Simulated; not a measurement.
# MgSe+ (doublet): from Hartree-Fock to the top rungs at distance Se1–Mg2 = 1.928 Å, cc-pVDZ, part 2 of 2

Gaussian basis; cc-pVDZ, core rule «outside noble gas», up to 19 orbitals frozen. The steps go on from the part before.

### 9 CASSCF and MRCISD+Q, 3 electrons in 3 orbitals

File in.yaml:

```yaml
crystal:
  periodic: [false, false, false]
  atoms:
    - {symbol: Se, position_ang: [0.000000, 0.000000, 0.000000]}
    - {symbol: Mg, position_ang: [0.000000, 0.000000, 1.928000]}
basis:
  gaussian: {orbitals: cc-pVDZ}
total_charge: 1
magnetization: {spin_polarized: false, initial_magnetization: 1}
correlation: {method: fic_mrcisd_q, electrons: outside_noble_gas, active_space: {window: {electrons: 3, orbitals: 3}}}
```

The run is started by

```
$ dft run in.yaml --threads 1 --pin off --events-out ev --progress --plain --max-ram 2393MiB
```

What it wrote (excerpt; [...] marks lines left out):

```text
Functional definition: HF
  name "HF"
  cite "Fock, Z. Phys. 61, 126 (1930) doi:10.1007/BF01340294"
  parent pbe
[...]
492 factors; integrals over basis functions are off by at most 8.5e-4 eV
[...]
mean field -70725.45606643 eV, -2599.1125710053 hartree, gradient 6.6e-6 eV, S^2 0.750000; 5 other end points of the search recorded, 0 dependent functions left out
reference -70725.45606643 eV, -2599.1125710053 hartree; 23, 22 occupied and 22, 23 virtual orbitals, 492 factors
state -70725.68326004 eV, -2599.1209202164 hartree
contracted CI cycle   1: correlation 0.00000000 eV, 0.0000000000 hartree, residual 1.21e1 eV
contracted CI cycle   2: correlation -2.80773190 eV, -0.1031822440 hartree, residual 2.02e0 eV
contracted CI cycle   3: correlation -2.90261422 eV, -0.1066691050 hartree, residual 5.66e-1 eV
contracted CI cycle   4: correlation -2.91116107 eV, -0.1069831961 hartree, residual 1.88e-1 eV
contracted CI cycle   5: correlation -2.91219776 eV, -0.1070212937 hartree, residual 7.92e-2 eV
contracted CI cycle   6: correlation -2.91238786 eV, -0.1070282797 hartree, residual 3.20e-2 eV
contracted CI cycle   7: correlation -2.91242271 eV, -0.1070295604 hartree, residual 1.47e-2 eV
contracted CI cycle   8: correlation -2.91243055 eV, -0.1070298485 hartree, residual 7.18e-3 eV
contracted CI cycle   9: correlation -2.91243197 eV, -0.1070299008 hartree, residual 2.58e-3 eV
contracted CI cycle  10: correlation -2.91243215 eV, -0.1070299074 hartree, residual 8.39e-4 eV
state -70725.68326004 eV, -2599.1209202164 hartree; corrected -70728.79007635 eV, -2599.2350936102 hartree
Total energy: -70728.79007635 eV, -2599.2350936102 hartree
```

Run time: 3.6 s. Hardware: 1 thread of Arm Neoverse V1, shared host.

From the report: 9 determinants; active occupations 1.98, 1.00, 0.02.

### 10 CASSCF and NEVPT2, 3 electrons in 3 orbitals

in.yaml, as its differences from that of step 9:

```diff
@@ -9,2 +9,2 @@
 magnetization: {spin_polarized: false, initial_magnetization: 1}
-correlation: {method: fic_mrcisd_q, electrons: outside_noble_gas, active_space: {window: {electrons: 3, orbitals: 3}}}
+correlation: {method: sc_nevpt2, electrons: outside_noble_gas, active_space: {window: {electrons: 3, orbitals: 3}}}
```

Same command.

What it wrote:

```text
Functional definition: HF
  name "HF"
  cite "Fock, Z. Phys. 61, 126 (1930) doi:10.1007/BF01340294"
  parent pbe
  exchange = exact_x
  correlation = 0
492 factors; integrals over basis functions are off by at most 8.5e-4 eV
mean field evaluation 1: about -70724.2024 eV, gradient 1.8e1 eV
mean field evaluation 2: about -70724.2366 eV, gradient 1.8e1 eV
mean field evaluation 4: about -70725.4470 eV, gradient 7.9e-1 eV
mean field evaluation 8: about -70725.4547 eV, gradient 2.8e-1 eV
mean field evaluation 16: about -70725.4560 eV, gradient 6.6e-2 eV
mean field evaluation 32: about -70725.4561 eV, gradient 6.6e-6 eV
mean field -70725.45606643 eV, -2599.1125710053 hartree, gradient 6.6e-6 eV, S^2 0.750000; 5 other end points of the search recorded, 0 dependent functions left out
reference -70725.45606643 eV, -2599.1125710053 hartree; 23, 22 occupied and 22, 23 virtual orbitals, 492 factors
state -70725.68326004 eV, -2599.1209202164 hartree
state -70725.68326004 eV, -2599.1209202164 hartree; corrected -70728.31378525 eV, -2599.2175902349 hartree
Total energy: -70728.31378525 eV, -2599.2175902349 hartree
```

Run time: 3.5 s. Hardware: 1 thread of Arm Neoverse V1, shared host.

From the report: 9 determinants; active occupations 1.98, 1.00, 0.02.

### 11 Full CI

in.yaml, as its differences from that of step 10:

```diff
@@ -9,2 +9,2 @@
 magnetization: {spin_polarized: false, initial_magnetization: 1}
-correlation: {method: sc_nevpt2, electrons: outside_noble_gas, active_space: {window: {electrons: 3, orbitals: 3}}}
+correlation: {method: fci, electrons: outside_noble_gas}
```

Launched as before.

What it wrote:

```text
Functional definition: HF
  name "HF"
  cite "Fock, Z. Phys. 61, 126 (1930) doi:10.1007/BF01340294"
  parent pbe
  exchange = exact_x
  correlation = 0
846 factors; integrals over basis functions are off by at most 2.0e-7 eV
mean field evaluation 1: about -70724.1981 eV, gradient 1.8e1 eV
mean field evaluation 2: about -70724.2350 eV, gradient 1.8e1 eV
mean field evaluation 4: about -70725.4468 eV, gradient 7.9e-1 eV
mean field evaluation 8: about -70725.4549 eV, gradient 2.8e-1 eV
mean field evaluation 16: about -70725.4562 eV, gradient 6.5e-2 eV
mean field -70725.45627230 eV, -2599.1125785708 hartree, gradient 7.2e-6 eV, S^2 0.750000; 4 other end points of the search recorded, 0 dependent functions left out
mean field evaluation 32: about -70724.2024 eV, gradient 1.4e1 eV
19 core orbitals not correlated: weight in the atoms' cores, before any rotation towards them, 1.000 or more for the frozen orbitals, at most 0.000 for the correlated occupied ones
reference -70725.45627230 eV, -2599.1125785708 hartree; 4, 3 occupied and 22, 23 virtual orbitals, 846 factors
state -70728.79694306 eV, -2599.2353459570 hartree
Total energy: -70728.79694306 eV, -2599.2353459570 hartree
```

Wall time 2.3 min (1 thread of Arm Neoverse V1, shared host); peak memory 0.96 GiB.

From the report: 9,717,824 determinants, symmetry B2.

### 12 Full CI in the symmetry of the determinant

in.yaml, as its differences from that of step 11:

```diff
@@ -6,3 +6,3 @@
 basis:
-  gaussian: {orbitals: cc-pVDZ}
+  gaussian: {orbitals: cc-pVDZ, occupation: {up: {"A1": 12, "A2": 1, "B1": 5, "B2": 5}, down: {"A1": 12, "A2": 1, "B1": 4, "B2": 5}}}
 total_charge: 1
```

Same command.

What it wrote:

```text
Functional definition: HF
  name "HF"
  cite "Fock, Z. Phys. 61, 126 (1930) doi:10.1007/BF01340294"
  parent pbe
  exchange = exact_x
  correlation = 0
846 factors; integrals over basis functions are off by at most 2.0e-7 eV
mean field evaluation 1: about -70724.1981 eV, gradient 1.8e1 eV
mean field evaluation 2: about -70725.3960 eV, gradient 1.0e0 eV
mean field evaluation 4: about -70725.4558 eV, gradient 2.1e-1 eV
mean field evaluation 8: about -70725.4563 eV, gradient 5.1e-6 eV
mean field -70725.45627230 eV, -2599.1125785708 hartree, gradient 5.1e-6 eV, S^2 0.750000; 0 other end points of the search recorded, 0 dependent functions left out
mean field evaluation 16: about -70725.5428 eV, gradient 2.8e-3 eV
19 core orbitals not correlated: weight in the atoms' cores, before any rotation towards them, 1.000 or more for the frozen orbitals, at most 0.000 for the correlated occupied ones
reference -70725.45627230 eV, -2599.1125785708 hartree; 4, 3 occupied and 22, 23 virtual orbitals, 846 factors
state -70728.79694306 eV, -2599.2353459570 hartree
Total energy: -70728.79694306 eV, -2599.2353459570 hartree
```

Wall time 41 s (1 thread of Arm Neoverse V1, shared host); peak memory 0.95 GiB.

From the report: 9,717,824 determinants, symmetry B1.

### 13 Natural occupations

Natural occupations of the FCI state about the gap (report; correlated orbitals 1 to 10): 1.970, 1.947, 1.936, 0.991, 0.033, 0.029, 0.020, 0.015, 0.013, 0.012. The count of effectively unpaired electrons, Σ n²(2 − n)², is 1.04; a single determinant of this spin has 1.

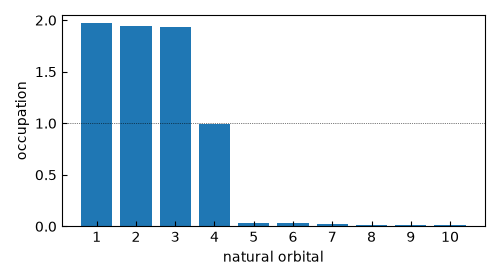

Natural occupations of the FCI state.

### 14 The ladder

The yardstick is full CI for this spin, exact in this basis with these frozen cores. Rows without a time are mean-field rows or come out of runs for another level: lower rungs of the coupled-cluster runs, CASSCF and MRCISD of the multireference runs, or the Hartree-Fock search.

Differences are taken before rounding.

| method | energy from the lowest ROHF (kcal/mol) | from FCI (kcal/mol) | time |
| --- | --- | --- | --- |
| ROHF | 0.00 | +77.04 |  |
| UHF | -2.00 | +75.05 |  |
| RMP2 | -64.73 | +12.31 |  |
| UMP2 | -64.54 | +12.51 |  |
| CISD | -71.83 | +5.21 | 1.4 s |
| RCCSD | -74.68 | +2.36 |  |
| UCCSD | -74.78 | +2.27 |  |
| RCCSD(T) | -76.57 | +0.47 | 2 s |
| UCCSD(T) | -76.62 | +0.42 | 3 s |
| BCCD(T) | -76.55 | +0.49 | 2.1 s |
| RCCSDT | -76.90 | +0.14 |  |
| UCCSDT | -76.95 | +0.09 |  |
| RCCSDT(Q) | -77.03 | +0.01 | 6.5 s |
| UCCSDT(Q) | -77.10 | -0.06 | 7.5 s |
| CASSCF pair | -5.24 | +71.80 |  |
| NEVPT2 pair | -65.90 | +11.14 | 3.5 s |
| MRCISD pair | -72.40 | +4.64 |  |
| MRCISD+Q pair | -76.88 | +0.16 | 3.6 s |
| FCI | -77.04 | 0 | 2.3 min |

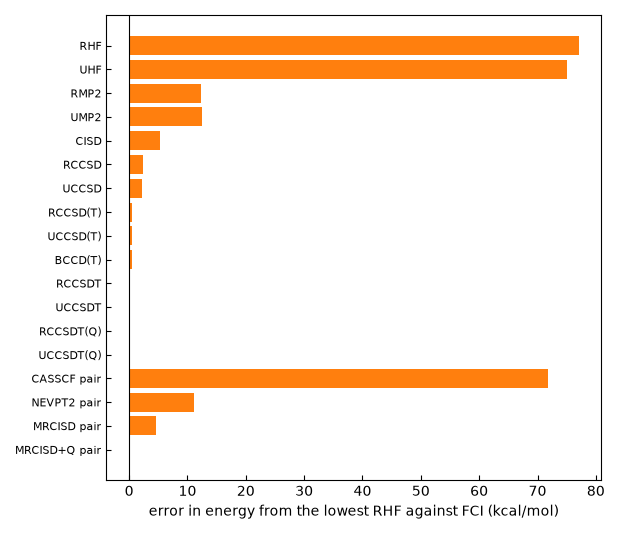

Deviations from FCI, method by method.

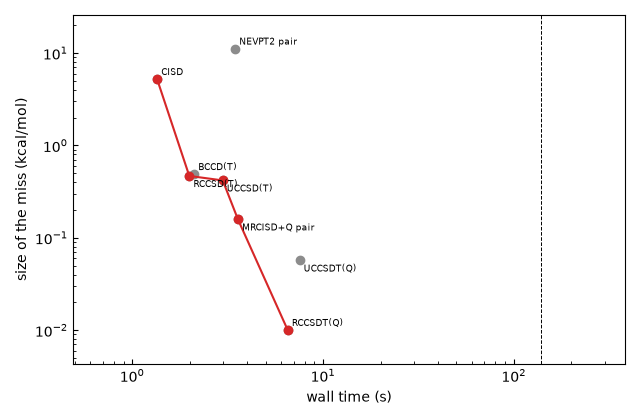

Miss against cost. Red marks the levels that no quicker level drawn beats (of those quicker than the yardstick), and the dashed line is the time of FCI. Misses under 0.01 kcal/mol are drawn at that value. Times are from a shared host.

### 15 Outcome

This closing draws on all 2 parts.

```
                         quantity                                                                             value
          FCI from the ROHF energy                                                                        -3.3409 eV
                    RMP2 from FCI                                                                   +12.31 kcal/mol
                    UMP2 from FCI                                                                   +12.51 kcal/mol
                   RCCSD from FCI                                                                    +2.36 kcal/mol
                RCCSD(T) from FCI                                                                    +0.47 kcal/mol
                UCCSD(T) from FCI                                                                    +0.42 kcal/mol
               RCCSDT(Q) from FCI                                                                    +0.01 kcal/mol
               UCCSDT(Q) from FCI                                                                    -0.06 kcal/mol
             NEVPT2 pair from FCI                                                                   +11.14 kcal/mol
           MRCISD+Q pair from FCI                                                                    +0.16 kcal/mol
levels within 1 kcal/mol (43 meV)  RCCSD(T), UCCSD(T), BCCD(T), RCCSDT, UCCSDT, RCCSDT(Q), UCCSDT(Q), MRCISD+Q pair
                    T1 diagnostic                                                                             0.021
   effectively unpaired electrons                                                                              1.04
```

In words: RCCSD(T) misses by +0.47 kcal/mol, 0.6 % of the correlation energy. UCCSDT(Q) falls below full CI: unrestricted runs freeze a spin-polarised core, another one than full CI's, and coupled cluster isn't variational. One determinant dominates. Of the multireference levels listed MRCISD+Q pair comes nearest in total energy (+0.16 kcal/mol), which doesn't show that its space is the better one. These misses are within one basis, not against nature; the frozen cores of restricted and unrestricted runs differ, which can shift their rows.

Levels on UHF freeze UHF's core orbitals, full CI those of ROHF, so the U rows can settle a little off it for that reason alone.

With open shells the CI space here admits some higher excitations, so it is larger than plain CISD.

RCCSDT(Q) reaches 0.01 kcal/mol from the reference in 6.5 s, where FCI took 2.3 min; the quickest level in the cost chart, CISD, takes 1.4 s and misses by 5.21 kcal/mol.
